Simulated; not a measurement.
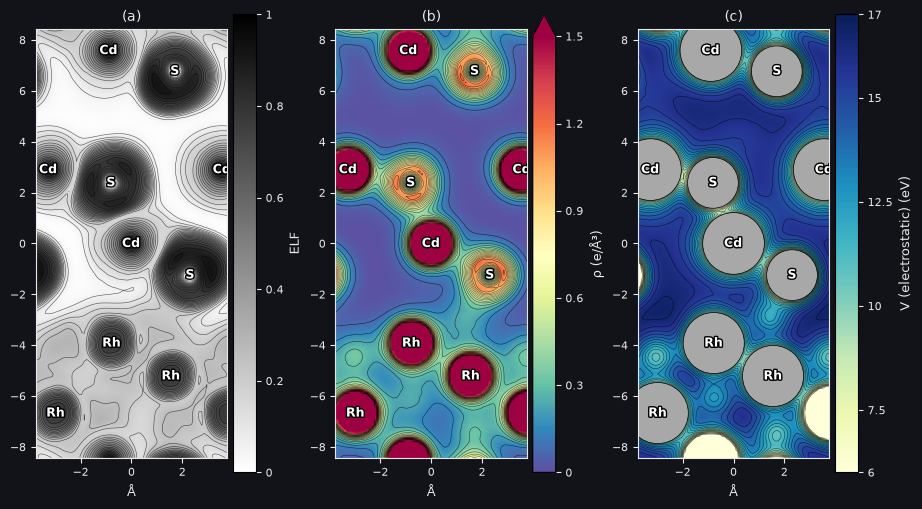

The picture shows: Cd4Rh7S4 (interface cell). (a) electron localisation function; (b) valence pseudo-density; (c) electrostatic potential energy of an electron on the (010) plane of the calculation cell. Grey discs cover the atomic cores in the potential map.

Computed pressure about −2 GPa in this cell; computed without spin polarisation.

Level of theory: DFT PBE, scalar-relativistic, plane waves, PAW.

In a PAW calculation such maps are meaningful between the atoms, not at the nuclei.

### Interpret the plot.

Atoms in the plane: Cd, S and Rh. Cd–S (2.51 Å): ρ is about 0.44 e/Å³ halfway; the ELF peaks at about 0.85 in the valence shell of S, 0.8 Å from its nucleus, and is about 0.35 at the midpoint. Cd–S (2.62 Å): the density is about 0.37 e/Å³ at the midpoint; the ELF peaks at about 0.90 in the valence shell of S, 0.8 Å from its nucleus, and drops to about 0.15 between the two atoms. Between the atoms the lowest density in this plane is 0.008 e/Å³. The features right at Cd and Rh lie inside the PAW spheres, where the map follows smoothed inner orbitals and isn't to be read closely. Outside the cores the potential energy rises away from the atoms and is highest about 2.2 Å from the nearest atoms; its zero is arbitrary.

### Metal or insulator at this level of theory?

It is gapless in this calculation (a metal or semimetal).

Time and hardware: the PBE cell relaxation behind this (45 atoms in its input) took 29 min of wall time on 8 threads of AMD EPYC 9R45 (Zen 5), with a peak memory of 15 GiB. Command: `dft run input.yaml --threads 8 --pin off --max-ram 28672MiB --backend cpu --events-out ev --progress --plain --runs-dir out`. The host was shared, and the program was a development build.
